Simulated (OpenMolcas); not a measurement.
**Sr: CASSCF and CASPT2 terms and fine-structure levels**

Wanted: the level scheme of Sr from active-space wave functions, then second-order correlation under several settings.

Method: state-averaged CASSCF and CASPT2, spin-orbit coupling by RASSI with atomic mean-field integrals. Code: OpenMolcas 26.06.

**1. The atom as given**

- Species: Sr (strontium, Z = 38, 38 electrons)
- Basis: ANO-R3 [8s6p5d3f2g], 90 functions
- Scalar Hamiltonian: X2C, finite nucleus
- Inactive shells: 1s 2s 2p 3s 3p 3d 4s 4p
- Active space: 2 electrons in 4 orbitals (5s 5p)
- Some configurations of this space: 5p², 5s 5p, 5s²
- Orbitals: optimised for each spin and parity, averaged over the low roots

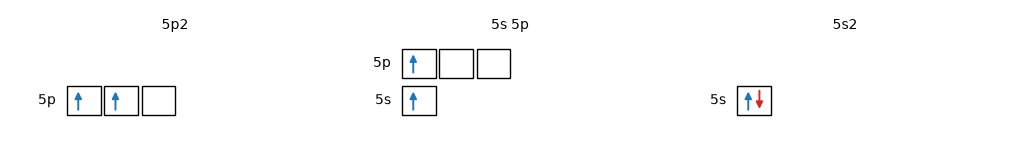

Outer shells as boxes.

Each step is its own input file, run in one work folder so that later steps find the files of earlier ones. Labels, J, g values, rates, χT and fits are worked out afterwards by a script from the matrices that RASSI stores.

**2. GATEWAY and SEWARD: basis and integrals**

a.inp

```
&GATEWAY
Coord
1

Sr 0.0 0.0 0.0
Basis=ANO-R3
Group=XYZ
NoMove
AngMom=0.0 0.0 0.0
AMFI
&SEWARD
```

Launch:

```
> OMP_NUM_THREADS=1 MOLCAS_MEM=1689 MOLCAS_PROJECT=a pymolcas a.inp > a.log
```

The log of the run:

```text
Basis set label: SR.ANO-R...8S6P5D3F2G.

      Electronic valence basis set:
      ------------------
      Associated Effective Charge  38.000000 au
      Associated Actual Charge     38.000000 au
      Nuclear Model: Finite nucleus - Gaussian distribution
        Gaussian exponent, Xi/bohr**(-2):  2.28394E+08

      Shell  nPrim  nBasis  Cartesian Spherical Contaminant
         s      22       8        X
         p      15       6        X
         d      10       5                 X
         f       6       3                 X
         g       4       2                 X
                  Relativistic X2C integrals
                  Atomic mean-field integrals
```

**3. CASSCF: triplets of even parity, 3 roots**

a.inp

```
&RASSCF
FileOrb=start.orb
Symmetry=1
Spin=3
nActEl=2 0 0
Inactive=9 9
Ras2=1 3
CIRoot=3 3 1
SDav=3
CIMx=300
Iter=120 100
PrWF=0.3
OrbListing=Nothing
MaxOrb=0
Atom
>>> COPY $Project.JobIph JOB001
```

start.orb holds the contracted functions of the basis, ordered by shell, or the orbitals of the step before.

The log of the run, shortened:

```text
[...]
      Number of active orbitals                  4
[...]
      Spin quantum number                      1.0
[...]
      Active orbitals                            1   3
[...]
      Number of CSFs                             3
      Number of root(s) required                 3
[...]
 ###    WARNING: Problems in orbital optimization.                           ###
 ###                                                                         ###
 ###                                                                         ###
[...]
      Convergence after  4 iterations
[...]
      Natural orbitals and occupation numbers for root  1
      sym 1:   0.000000
      sym 2:   1.000000  -0.000000   1.000000
      Natural orbitals and occupation numbers for root  2
      sym 1:   0.000000
      sym 2:   1.000000   1.000000  -0.000000
      Natural orbitals and occupation numbers for root  3
      sym 1:   0.000000
      sym 2:   0.000000   1.000000   1.000000
::    RASSCF root number  1 Total energy:  -3177.13570404
::    RASSCF root number  2 Total energy:  -3177.13570404
::    RASSCF root number  3 Total energy:  -3177.13570404
```

The warning on the orbital optimisation comes with active orbitals that are nearly full or empty in all roots, whose rotations are then almost redundant.

**4. CASSCF: singlets of even parity, 1 root**

a.inp

```
&RASSCF
FileOrb=start.orb
Symmetry=1
Spin=1
nActEl=2 0 0
Inactive=9 9
Ras2=1 3
CIRoot=1 1 1
SDav=7
CIMx=300
Iter=120 100
PrWF=0.3
OrbListing=Nothing
MaxOrb=0
Atom
>>> COPY $Project.JobIph JOB002
```

Launch:

```
> OMP_NUM_THREADS=1 MOLCAS_MEM=1689 MOLCAS_PROJECT=a pymolcas a.inp > a.log
```

The log of the run, shortened:

```text
[...]
      Number of active orbitals                  4
[...]
      Spin quantum number                      0.0
[...]
      Active orbitals                            1   3
[...]
      Number of CSFs                             7
      Number of root(s) required                 1
[...]
      Convergence after  9 iterations
[...]
      Natural orbitals and occupation numbers for root  1
      sym 1:   1.871867
      sym 2:   0.042711   0.042711   0.042711
::    RASSCF root number  1 Total energy:  -3177.37010491
```

**5. CASSCF: triplets of odd parity, 3 roots**

a.inp

```
&RASSCF
FileOrb=start.orb
Symmetry=2
Spin=3
nActEl=2 0 0
Inactive=9 9
Ras2=1 3
CIRoot=3 3 1
SDav=3
CIMx=300
Iter=120 100
PrWF=0.3
OrbListing=Nothing
MaxOrb=0
Atom
>>> COPY $Project.JobIph JOB003
```

Launch:

```
> OMP_NUM_THREADS=1 MOLCAS_MEM=1689 MOLCAS_PROJECT=a pymolcas a.inp > a.log
```

The log of the run:

```text
Wave function specifications:
      -----------------------------

      Number of closed shell electrons          36
      Number of electrons in active shells       2
      Max number of holes in RAS1 space          0
      Max nr of electrons in RAS3 space          0
      Number of inactive orbitals               18
      Number of active orbitals                  4
      Number of secondary orbitals              68
      Spin quantum number                      1.0
      State symmetry                             2
Orbital specifications:
      -----------------------

      Symmetry species                           1   2
                                                ag  au
      Frozen orbitals                            0   0
      Inactive orbitals                          9   9
      Active orbitals                            1   3
      RAS1 orbitals                              0   0
      RAS2 orbitals                              1   3
      RAS3 orbitals                              0   0
      Secondary orbitals                        41  27
      Deleted orbitals                           0   0
      Number of basis functions                 51  39
      Number of CSFs                             3
      Number of root(s) required                 3
      Iter CI   SX   CI       RASSCF       Energy    max ROT     max BLB   max BLB  Level Ln srch  Step   QN
          iter iter root      energy       change     param      element    value   shift minimum  type update
 Nr of preliminary CI iterations:   1
      Total energies have been shifted. Add                -3000.00 au
        1   1    2    0  -177.27696821    0.00E+00   9.21E-08    9  12 1  6.36E-07   0.22   0.00    SX    NO
        2   1    2    0  -177.27696821   -6.82E-12  -3.88E-08    7  15 2  1.86E-07   0.22   0.00    SX    NO
        3   1    2    0  -177.27696821    1.36E-12   1.65E-08    7  18 2  1.10E-07   0.22   0.00    SX    NO
        4   1    2    0  -177.27696821    0.00E+00   1.44E-08    7  15 2  4.21E-08   0.22   0.00    SX    NO
      Convergence after  4 iterations
        5   1    2    0  -177.27696821   -4.55E-13   1.44E-08    7  18 2  2.50E-08   0.22   0.00    SX    NO
      Natural orbitals and occupation numbers for root  1
      sym 1:   1.000000
      sym 2:  -0.000000   1.000000   0.000000
      Natural orbitals and occupation numbers for root  2
      sym 1:   1.000000
      sym 2:   1.000000  -0.000000   0.000000
      Natural orbitals and occupation numbers for root  3
      sym 1:   1.000000
      sym 2:   0.000000   0.000000   1.000000
::    RASSCF root number  1 Total energy:  -3177.27696821
::    RASSCF root number  2 Total energy:  -3177.27696821
::    RASSCF root number  3 Total energy:  -3177.27696821
```

**6. Reference wave functions, singlets of odd parity, 3 roots**

a.inp: that of step 5 with these lines changed.

```diff
@@ -3,3 +3,3 @@
 Symmetry=2
-Spin=3
+Spin=1
 nActEl=2 0 0
@@ -15,2 +15,2 @@
 Atom
->>> COPY $Project.JobIph JOB003
+>>> COPY $Project.JobIph JOB004
```

Launch:

```
> OMP_NUM_THREADS=1 MOLCAS_MEM=1689 MOLCAS_PROJECT=a pymolcas a.inp > a.log
```

The log of the run, shortened:

```text
[...]
      Number of active orbitals                  4
[...]
      Spin quantum number                      0.0
[...]
      Active orbitals                            1   3
[...]
      Number of CSFs                             3
      Number of root(s) required                 3
[...]
      Convergence after 11 iterations
[...]
      Natural orbitals and occupation numbers for root  1
      sym 1:   1.000000
      sym 2:  -0.000000   1.000000   0.000000
      Natural orbitals and occupation numbers for root  2
      sym 1:   1.000000
      sym 2:   1.000000  -0.000000   0.000000
      Natural orbitals and occupation numbers for root  3
      sym 1:   1.000000
      sym 2:   0.000000   0.000000   1.000000
::    RASSCF root number  1 Total energy:  -3177.18590570
::    RASSCF root number  2 Total energy:  -3177.18590570
::    RASSCF root number  3 Total energy:  -3177.18590570
```

**7. State interaction with spin-orbit coupling**

a.inp

```
&RASSI
NrOfJobIphs=3 1 3 3
1
1 2 3
1 2 3
IphNames
JOB002
JOB003
JOB004
EJob
SpinOrbit
DIPRint=1.0
SOCoupling=1000.0
Subsets=2
MEES
Property=10
'ANGMOM' 1 'ANGMOM' 2 'ANGMOM' 3 'MLTPL  1' 1 'MLTPL  1' 2 'MLTPL  1' 3
'AMFI' 1 'AMFI' 2 'AMFI' 3 'MLTPL  2' 6
SOProperty=3
'ANGMOM' 1 'ANGMOM' 2 'ANGMOM' 3
```

Launch:

```
> OMP_NUM_THREADS=1 MOLCAS_MEM=1689 MOLCAS_PROJECT=a pymolcas a.inp > a.log
```

The log of the run, shortened:

```text
SPIN-FREE ENERGIES:
  (Shifted by EMIN (a.u.) =      -3177.3701049145)
 SF State       Relative EMIN(au)   Rel lowest level(eV)    D:o, cm**(-1)      L_eff
     1             0.0000000000        0.0000000000              0.0000         0.0
     2             0.0931367027        2.5343787915          20441.1435         1.0
     3             0.0931367027        2.5343787915          20441.1435         1.0
     4             0.0931367027        2.5343787915          20441.1435         1.0
     5             0.1841992128        5.0123159258          40427.0543         1.0
     6             0.1841992128        5.0123159258          40427.0543         1.0
     7             0.1841992128        5.0123159258          40427.0543         1.0
     Dipole printing threshold changed to   1.00000000E+00
[...]
Eigenvalues of complex Hamiltonian:
   -----------------------------------
  (Shifted by EMIN (a.u.) =      -3177.3701049145)
 SO State       Relative EMIN(au)   Rel lowest level(eV)    D:o, cm**(-1)     J-value
     1             0.0000000000        0.0000000000              0.0000         0.0
     2             0.0908522069        2.4722144939          19939.7546         0.0
     3             0.0919672852        2.5025573190          20184.4860         0.6
     4             0.0919672852        2.5025573190          20184.4860         0.7
     5             0.0919672852        2.5025573190          20184.4860         0.9
     6             0.0942789506        2.5654609403          20691.8379         1.8
     7             0.0942789506        2.5654609403          20691.8379         2.0
     8             0.0942789506        2.5654609403          20691.8379         1.8
     9             0.0942789506        2.5654609403          20691.8379         1.0
    10             0.0942789506        2.5654609403          20691.8379         1.0
    11             0.1842263824        5.0130552495          40433.0174         1.0
[...]
```

These steps took 10 s in all on 1 thread, shared host.

The roots that group into whole terms:

| configuration | term | E (eV) |
| --- | --- | --- |
| 5s² | ¹S | 0.0000 |
| 5s 5p | ³P° | 2.5344 |
| 5s 5p | ¹P° | 5.0123 |

Fine-structure levels, from the RASSI matrices grouped by J:

```csv
Configuration,Term,J,E (eV),g,Leading %
5s²,¹S,0,0.0000,,100
5s 5p,³P°,0,2.4722,,100
5s 5p,³P°,1,2.5026,1.501,100
5s 5p,³P°,2,2.5655,1.501,100
5s 5p,¹P°,1,5.0131,1.000,100
```

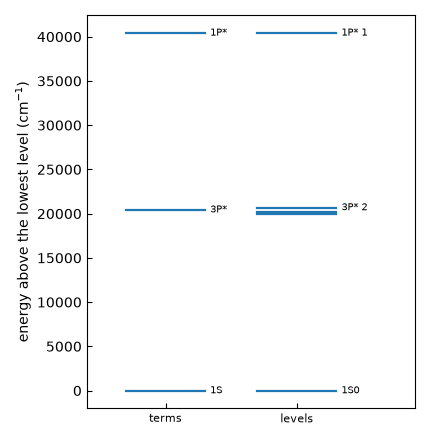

Terms (left) and the levels that spin-orbit coupling splits them into (right).

**8. CASPT2: IPEA 0.25, imaginary shift 0.1 (closed shells correlated: 4s 4p)**

a.inp

```
>>> COPY JOB002 $Project.JobIph
&CASPT2
Multistate=1 1
Frozen=8 6
IPEA=0.25
Imaginary=0.1
MaxIter=60
WThr=0.0 0.3 0.05
PrWF=0.5
NoMix
>>> COPY JOB003 $Project.JobIph
&CASPT2
Multistate=3 1 2 3
Frozen=8 6
IPEA=0.25
Imaginary=0.1
MaxIter=60
WThr=0.0 0.3 0.05
PrWF=0.5
NoMix
>>> COPY JOB004 $Project.JobIph
&CASPT2
Multistate=3 1 2 3
Frozen=8 6
IPEA=0.25
Imaginary=0.1
MaxIter=60
WThr=0.0 0.3 0.05
PrWF=0.5
NoMix
```

The log of the run:

```text
Orbital specifications:
      -----------------------

      Symmetry species                           1   2
                                                ag  au
      Frozen orbitals                            8   6
      Inactive orbitals                          1   3
      Active orbitals                            1   3
      Secondary orbitals                        41  27
      Deleted orbitals                           0   0
      Number of basis functions                 51  39
Type of calculation                        SS-CASPT2
      Fock operator                              state-specific
      IPEA shift                                 0.25
      Real shift                                 0.00
      Imaginary shift                            0.10
      The input orbitals will be transformed to quasi-canonical
Reference energy:       -3177.3701049145
      E2 (Non-variational):      -0.2298408176
      Shift correction:          -0.0002190847
      E2 (Variational):          -0.2300599023
      Total energy:           -3177.6001648169
      Residual norm:              0.0000000725
      Reference weight:           0.94198
      Contributions to the CASPT2 correlation energy
      Active & Virtual Only:         -0.0016313067
      One Inactive Excited:          -0.0277854286
      Two Inactive Excited:          -0.2004240824
::    CASPT2 Root  1     Total energy:  -3177.60016482
Orbital specifications:
      -----------------------

      Symmetry species                           1   2
                                                ag  au
      Frozen orbitals                            8   6
      Inactive orbitals                          1   3
      Active orbitals                            1   3
      Secondary orbitals                        41  27
      Deleted orbitals                           0   0
      Number of basis functions                 51  39
Type of calculation                        MS-CASPT2
      Fock operator                              state-specific
      IPEA shift                                 0.25
      Real shift                                 0.00
      Imaginary shift                            0.10
      The input orbitals will be transformed to quasi-canonical
Reference energy:       -3177.2769682118
      E2 (Non-variational):      -0.2278916420
      Shift correction:          -0.0003430066
      E2 (Variational):          -0.2282346486
      Total energy:           -3177.5052028604
      Residual norm:              0.0000000403
      Reference weight:           0.93970
      Contributions to the CASPT2 correlation energy
      Active & Virtual Only:         -0.0030641265
      One Inactive Excited:          -0.0248483683
      Two Inactive Excited:          -0.1999791472
Reference energy:       -3177.2769682118
      E2 (Non-variational):      -0.2278916420
      Shift correction:          -0.0003430066
      E2 (Variational):          -0.2282346486
      Total energy:           -3177.5052028604
      Residual norm:              0.0000000403
      Reference weight:           0.93970
      Contributions to the CASPT2 correlation energy
      Active & Virtual Only:         -0.0030641265
      One Inactive Excited:          -0.0248483683
      Two Inactive Excited:          -0.1999791472
::    CASPT2 Root  1     Total energy:  -3177.50520286
::    CASPT2 Root  2     Total energy:  -3177.50520286
::    CASPT2 Root  3     Total energy:  -3177.50520286
::    MS-CASPT2 Root  1     Total energy:  -3177.50520286
::    MS-CASPT2 Root  2     Total energy:  -3177.50520286
::    MS-CASPT2 Root  3     Total energy:  -3177.50520286
Orbital specifications:
      -----------------------

      Symmetry species                           1   2
                                                ag  au
      Frozen orbitals                            8   6
      Inactive orbitals                          1   3
      Active orbitals                            1   3
      Secondary orbitals                        41  27
      Deleted orbitals                           0   0
      Number of basis functions                 51  39
Type of calculation                        MS-CASPT2
      Fock operator                              state-specific
      IPEA shift                                 0.25
      Real shift                                 0.00
      Imaginary shift                            0.10
      The input orbitals will be transformed to quasi-canonical
Reference energy:       -3177.1859057017
      E2 (Non-variational):      -0.2602266446
      Shift correction:          -0.0018055252
      E2 (Variational):          -0.2620321697
      Total energy:           -3177.4479378715
      Residual norm:              0.0000000374
      Reference weight:           0.89267
      Contributions to the CASPT2 correlation energy
      Active & Virtual Only:         -0.0264284101
      One Inactive Excited:          -0.0336081212
      Two Inactive Excited:          -0.2001901132
Reference energy:       -3177.1859057017
      E2 (Non-variational):      -0.2602266446
      Shift correction:          -0.0018055252
      E2 (Variational):          -0.2620321697
      Total energy:           -3177.4479378715
      Residual norm:              0.0000000374
      Reference weight:           0.89267
      Contributions to the CASPT2 correlation energy
      Active & Virtual Only:         -0.0264284101
      One Inactive Excited:          -0.0336081212
      Two Inactive Excited:          -0.2001901132
::    CASPT2 Root  1     Total energy:  -3177.44793787
::    CASPT2 Root  2     Total energy:  -3177.44793787
::    CASPT2 Root  3     Total energy:  -3177.44793787
::    MS-CASPT2 Root  1     Total energy:  -3177.44793787
::    MS-CASPT2 Root  2     Total energy:  -3177.44793787
::    MS-CASPT2 Root  3     Total energy:  -3177.44793787
```

This run: 1.7 s of run time, 1 thread, shared host.

SS-CASPT2: lowest energy less the reference's lowest, -0.2301 hartree; reference weights 0.893 to 0.942. These are the single-state energies of the run (the lines without MS-).

Levels with spin-orbit coupling, from the RASSI matrix with the averaged CASPT2 term energies on its diagonal:

```tsv
Configuration	Term	J	E (eV)	Leading %
5s²	¹S	0	0.0000	100
5s 5p	³P°	0	2.522	100
5s 5p	³P°	1	2.552	100
5s 5p	³P°	2	2.615	100
5s 5p	¹P°	1	4.143	100
```

The strongest lines between these levels (SS-CASPT2 energies, vacuum wavelengths; moments from the reference wave functions; branching within the model space):

| upper | lower | type | λ (nm) | A (s-1) | branching % |
| --- | --- | --- | --- | --- | --- |
| 5s 5p ¹P°₁ | 5s² ¹S₀ | E1 | 299.2 | 5.92e+08 | 100.0 |
| 5s 5p ³P°₁ | 5s² ¹S₀ | E1 | 485.9 | 1.02e+05 | 100.0 |
| 5s 5p ¹P°₁ | 5s 5p ³P°₀ | M1 | 764.6 | 2.96e-02 | 0.0 |
| 5s 5p ¹P°₁ | 5s 5p ³P°₁ | M1 | 779 | 2.10e-02 | 0.0 |
| 5s 5p ¹P°₁ | 5s 5p ³P°₁ | E2 | 779 | 1.05e-02 | 0.0 |
| 5s 5p ¹P°₁ | 5s 5p ³P°₂ | M1 | 811.2 | 3.10e-02 | 0.0 |
| 5s 5p ¹P°₁ | 5s 5p ³P°₂ | E2 | 811.2 | 2.84e-03 | 0.0 |
| 5s 5p ³P°₂ | 5s 5p ³P°₁ | M1 | 19580 | 1.80e-03 | 99.9 |
| 5s 5p ³P°₁ | 5s 5p ³P°₀ | M1 | 41440 | 2.54e-04 | 0.0 |

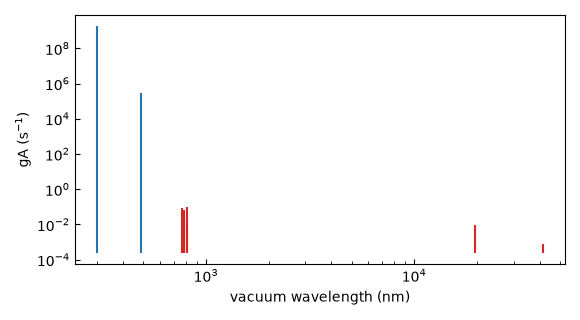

The lines as sticks of height gA, A times the degeneracy of the upper level: electric dipole blue, forbidden lines red.

(Part 1 of 2 ends here.)
